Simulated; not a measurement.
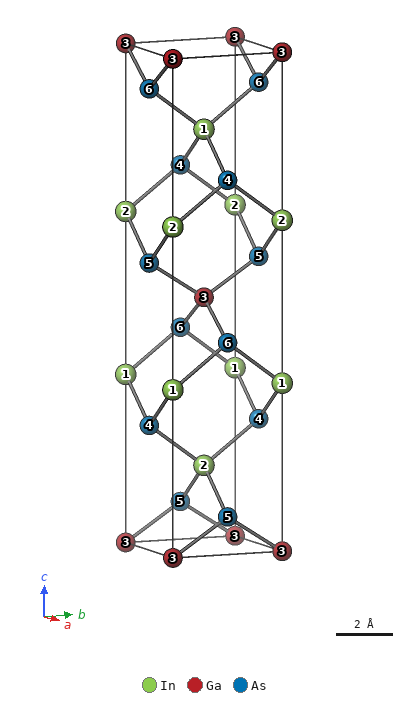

*The structure (ball-and-stick view of the cell 2 times as large as that of the calculation, set on its symmetry axes, seen slightly off an axis; atoms are numbered from 1 in the order of the input).*

## Single-point calculation, with input and output: In2GaAs3 (charge −0.25)

System: In2GaAs3 (6 atoms in the cell, total charge −0.25).
Method: DFT PBE, scalar-relativistic, plane waves, PAW, no spin polarisation.

The structure derives from a Materials Project entry. Figures and captions count atoms from 1; the log counts them from 0 in places.

**Input**
```yaml
crystal:
  lattice:
    - [0.0, -4.280368, 0.0]
    - [4.280368, 0.0, 0.0]
    - [-2.140184, 2.140184, 9.060064]
  atoms:
    - { symbol: In, position: [0.336756, 0.336756, 0.673512] }
    - { symbol: In, position: [0.663244, 0.663244, 0.326488] }
    - { symbol: Ga, position: [0.0, 0.0, 0.0] }
    - { symbol: As, position: [0.25, 0.75, 0.5] }
    - { symbol: As, position: [0.575475, 0.075475, 0.15095] }
    - { symbol: As, position: [0.924525, 0.424525, 0.84905] }
total_charge: -0.25
basis:
  ecutwfc: 500
  fft_grid_basis: typed
kpoints:
  mp_grid: { grid: [8, 8, 8] }
hamiltonian:
  xc: pbe
scf:
  occupations: { method: gaussian, width: 0.05 }
output:
  forces: true
  stress: true
  eigenvalues: true
  bader: true
  write_density: true
  volumetric_format: npy
```

Run on 2 threads of Intel Xeon (Granite Rapids), 32 GiB of memory available, shared host.

Launched with:
```bash
dft run input.yaml --threads 2 --pin off --max-ram 4096MiB --backend cpu --events-out ev --progress --plain --runs-dir out
```

**Output**
```
Engine: dft, x86_64-unknown-linux-gnu
Pseudopotentials: kind: paw
Pseudopotential: In, paw, valence charge 13, recommended cutoff 420 eV (normal), In.paw
Pseudopotential: Ga, paw, valence charge 13, recommended cutoff 420 eV (normal), Ga.paw
Pseudopotential: As, paw, valence charge 15, recommended cutoff 420 eV (normal), As.paw
Functional definition: PBE
  parameter kappa = 0.804
  parameter beta = 0.06672455060314922
  exchange = pbe_x(kappa = kappa, mu = beta*pi^2/3)
  correlation = pbe_c(beta = beta)
Crystal: 6 atoms, lattice volume = 165.994 Å³
Basis set: ecut = 500 eV, 4169 PW (Γ), exchange–correlation on 64×64×144 points (8 copies of the dense FFT grid, shifted against one another)
Bands: 51, of which v1, the nominal top of the filled ones, is band 42 counted from 1 (41 counted from 0)
Symmetry: 8 space group operations
Space group: I-4m2 (ITA 119), of the structure as read, at distance tolerance 5.5e-5 Å
k-points: 59 of 512 (time reversal used)
Non-local potential: In, projectors of the file, l = 0: 2, l = 1: 2, l = 2: 2, l = 3: 2
Non-local potential: Ga, projectors of the file, l = 0: 2, l = 1: 2, l = 2: 3, l = 3: 1
Non-local potential: As, projectors of the file, l = 0: 2, l = 1: 2, l = 2: 3, l = 3: 1
PAW form: soft (Blöchl's): semilocal exchange-correlation on the pseudo side does not see the compensation charge
PAW one-centre angular grid: In, 590 points (default); XC on 64 Gauss nodes
PAW one-centre angular grid: Ga, 590 points (default); XC on 64 Gauss nodes
PAW one-centre angular grid: As, 590 points (default); XC on 64 Gauss nodes
Initial density: superposition of atomic densities (neutral atoms scaled as one to the charged cell's electrons: chi_scale 0, normalization atom), corrected by the library's trained network
Initial wavefunctions: pseudopotential atomic-orbital guess
Functional: x = pbe(κ = 0.804, μ = 0.2195149727645171), c = pbe(β = 0.06672455060314922)
SCF iter   1: F=—  HF=-29546.771653 eV  |F-HF|=—  |Δ(HF+E_count)|=         —  Δρ=9.47e-3  dr2=1.63e-1  ethr=1.77e-3  ⟨swp⟩=6.9  Hψ=11363  notcnv=0  defer=10
preconditioner: auto → LDOS  [insulator: Δε(μ)=0.078 eV  Ē_g=13.738 eV  σ=0.050 eV  W_gap=0.59  n_scr=42 (ndim 8)  ℏωp=21.2 eV  f_vac=0.115  D(μ)=0.49/eV (n_scr^D=2)  ε∞_Penn≈3.4  β→1.0]
SCF iter   2: F=—  HF=-29546.726782 eV  |F-HF|=—  |Δ(HF+E_count)|=   4.49e-2  Δρ=6.20e-3  dr2=7.18e-2  ethr=1.94e-4  ⟨swp⟩=3.0  Hψ=6682  notcnv=0  defer=162
SCF iter   3: F=—  HF=-29546.693025 eV  |F-HF|=—  |Δ(HF+E_count)|=   3.38e-2  Δρ=1.06e-3  dr2=3.14e-3  ethr=8.53e-5  ⟨swp⟩=2.8  Hψ=5838  notcnv=0  defer=162
SCF iter   4: F=—  HF=-29546.691330 eV  |F-HF|=—  |Δ(HF+E_count)|=   1.69e-3  Δρ=2.88e-4  dr2=1.78e-4  ethr=3.72e-6  ⟨swp⟩=2.0  Hψ=5070  notcnv=0  defer=103
automatic band count: iteration 4 solves 50 bands in place of 51: the levels show a gap, and the empty bands left out lie too high to hold charge; the band table lists the bands solved (type scf.n_extra_bands for more)
SCF iter   5: F=—  HF=-29546.691335 eV  |F-HF|=—  |Δ(HF+E_count)|=   4.49e-6  Δρ=7.92e-5  dr2=3.31e-5  ethr=2.11e-7  ⟨swp⟩=2.0  Hψ=5340  notcnv=0  defer=103
SCF iter   6: F=—  HF=-29546.691392 eV  |F-HF|=—  |Δ(HF+E_count)|=   5.76e-5  Δρ=3.94e-5  dr2=2.96e-6  ethr=3.93e-8  ⟨swp⟩=2.0  Hψ=4839  notcnv=0  defer=103
SCF iter   7: F=—  HF=-29546.691392 eV  |F-HF|=—  |Δ(HF+E_count)|=   3.29e-8  Δρ=1.33e-5  dr2=7.04e-7  ethr=3.51e-9  ⟨swp⟩=2.0  Hψ=4455  notcnv=0  defer=103
SCF iter   8: F=-29546.691392 eV  HF=-29546.691392 eV  |F-HF|=7.11e-9  |Δ(HF+E_count)|=   2.99e-9  Δρ=2.46e-6  dr2=1.68e-8  ethr=1.19e-10  ⟨swp⟩=6.8  Hψ=13906  notcnv=0
SCF 1 converged in 8 iterations: F = -29546.691392 eV  dr2 = 1.68e-8
  greatest PAW one-centre occupation: 0.999 electrons in one spin orbital (limit 2), on the As atom at site 4 (counted from 0), in its partial waves of l = 2
```

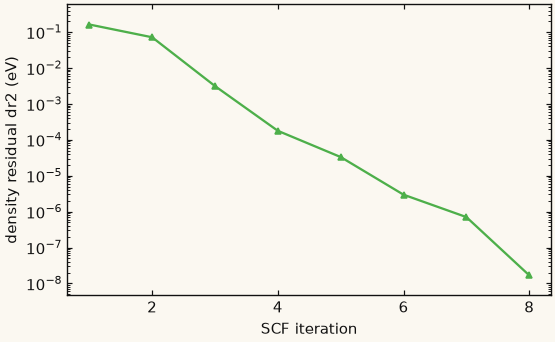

*Convergence of the self-consistent field: density residual dr2 against the SCF iteration.*

The residual falls at every step.

```
SCF converged after 8 iterations
Free energy (F): -29546.691392 eV
Harris-Foulkes:  -29546.691392 eV  (|F-HF|=7.11e-9)
Internal energy: -29546.690741 eV  (E = F + TS)
E sigma→0 (E₀):  -29546.691067 eV
Entropy (-TS):   -0.000651 eV (-0.109 meV/atom)
Fermi energy:    8.222177 eV
--- Per-component energies (eV) ---
  E_band       = -992.557882
  E_kinetic    = 911.811031
  E_local      = -10800.228375  (includes V_loc(G=0)·N_el)
  E_nonlocal   = -852.810834
  E_hartree    = 5283.386266
  E_xc         = -738.304813
  E_vxc        = -495.465995  (∫ρ·V_xc dr)
  E_paw        = -15804.636244  (= ΣΔE_a)
  E_vpaw       = -322.638555  (= ΣTr[D̂ρ^β])
  E_aug_tail   = -0.000046  (compensation charges beyond the density's cutoff)
  E_ewald      = -7545.907726
  E_smearing   = -0.000651  (= −TS)
  E_closure    = 0.000000  (closes the sum)
  E_deformation_potential = -3.226422  (in the stress; not in F)
  Σ components = -29546.691392   (vs F -29546.691392, Δ=0.00e0)
--- Forces (eV/Å), atoms counted from 1 ---
  atom   1  In     0.00000000     0.00000000     0.07482393
  atom   2  In     0.00000000     0.00000000    -0.07482393
  atom   3  Ga     0.00000000    -0.00000000     0.00000000
  atom   4  As     0.00000000     0.00000000     0.00000000
  atom   5  As    -0.00000000     0.00000000    -0.02847540
  atom   6  As    -0.00000000     0.00000000     0.02847540
  max |Σ_I F_I| component: 2.78e-17 eV/Å
--- Stress (GPa, compression-positive) ---
        0.257064       0.000000       0.000000
        0.000000       0.257064       0.000000
        0.000000       0.000000       0.401199
  P = ⅓ Tr σ = 0.3051 GPa (3.051 kbar)
--- Band table (eV; the first three rows and the last of 59) ---
  k-point 0: bands = ["-27.8231", "-27.8229", "-27.8223", "-27.8223", "-27.8144", "-27.8144", "-27.8137", "-27.8133", "-27.8096", "-27.8095", "-27.7820", "-27.7820", "-27.7772", "-27.7771", "-27.7704", "-7.5259", "-7.4720", "-7.4720", "-7.4455", "-7.4185", "-7.2871", "-7.2039", "-7.1444", "-7.1444", "-7.1104", "-7.1104", "-7.0750", "-7.0631", "-7.0553", "-7.0472", "-4.6126", "-3.4113", "-3.2713", "2.2953", "2.3610", "5.0486", "5.0486", "5.4632", "5.4632", "6.6786", "7.0721", "7.1404", "7.1404", "8.8138", "8.8658", "9.4627", "9.9201", "10.9509", "10.9509", "10.9563"]
  k-point 1: bands = ["-27.8231", "-27.8229", "-27.8223", "-27.8223", "-27.8144", "-27.8144", "-27.8137", "-27.8133", "-27.8096", "-27.8095", "-27.7820", "-27.7820", "-27.7772", "-27.7771", "-27.7704", "-7.5260", "-7.4720", "-7.4720", "-7.4455", "-7.4185", "-7.2859", "-7.2052", "-7.1446", "-7.1446", "-7.1102", "-7.1102", "-7.0751", "-7.0629", "-7.0553", "-7.0472", "-4.5909", "-3.5982", "-3.0901", "1.9040", "2.8094", "4.9940", "4.9940", "5.5586", "5.5586", "6.2290", "7.0736", "7.0736", "7.5104", "8.7800", "8.9117", "9.4414", "9.9456", "10.8654", "11.0451", "11.0451"]
  k-point 2: bands = ["-27.8231", "-27.8229", "-27.8223", "-27.8223", "-27.8144", "-27.8144", "-27.8137", "-27.8133", "-27.8096", "-27.8095", "-27.7820", "-27.7820", "-27.7772", "-27.7771", "-27.7704", "-7.5262", "-7.4720", "-7.4720", "-7.4455", "-7.4185", "-7.2829", "-7.2087", "-7.1450", "-7.1450", "-7.1098", "-7.1098", "-7.0753", "-7.0624", "-7.0554", "-7.0471", "-4.5277", "-3.8277", "-2.8842", "1.5640", "3.3288", "4.9056", "4.9056", "5.6318", "5.7667", "5.7667", "6.8945", "6.8945", "8.0487", "8.7836", "8.9185", "9.4911", "9.9252", "10.6331", "11.3071", "11.3071"]
  k-point 58: bands = ["-27.8230", "-27.8223", "-27.8223", "-27.8220", "-27.8150", "-27.8142", "-27.8137", "-27.8137", "-27.8091", "-27.8091", "-27.7822", "-27.7822", "-27.7767", "-27.7765", "-27.7706", "-7.5187", "-7.5181", "-7.4524", "-7.4348", "-7.4305", "-7.3194", "-7.2047", "-7.1821", "-7.1152", "-7.0946", "-7.0945", "-7.0836", "-7.0835", "-7.0425", "-7.0421", "-2.7301", "-2.7154", "-2.5912", "0.7241", "1.5406", "1.6599", "4.2449", "4.3703", "4.6535", "4.7265", "4.7721", "4.8079", "9.1147", "9.1757", "9.3359", "9.5604", "11.1827", "11.5212", "12.0177", "13.1313"]
--- Bader charges: 6 sites ---
  site symbol  charge [e]  shift [e]
     0     In      0.6857     0.0018
     1     In      0.6857     0.0018
     2     Ga      0.6052     0.0004
     3     As     -0.7751     0.0019
     4     As     -0.7258     0.0010
     5     As     -0.7258     0.0010
  estimated error of the sums over rays = 4.2e-4 e
```

**Key numbers**

```tsv
quantity	value
outcome	converged
space group (tolerance 0.01 Å)	I-4m2 (119)
electrons treated	84.250
free energy	−29546.6914 eV
Fermi energy	8.222 eV
gap on the k-point mesh	none (metallic)
pressure	0.31 GPa
largest force (length of the vector)	0.075 eV/Å
wall time	34 s (CPU time 68 s)
peak memory	0.81 GiB
```
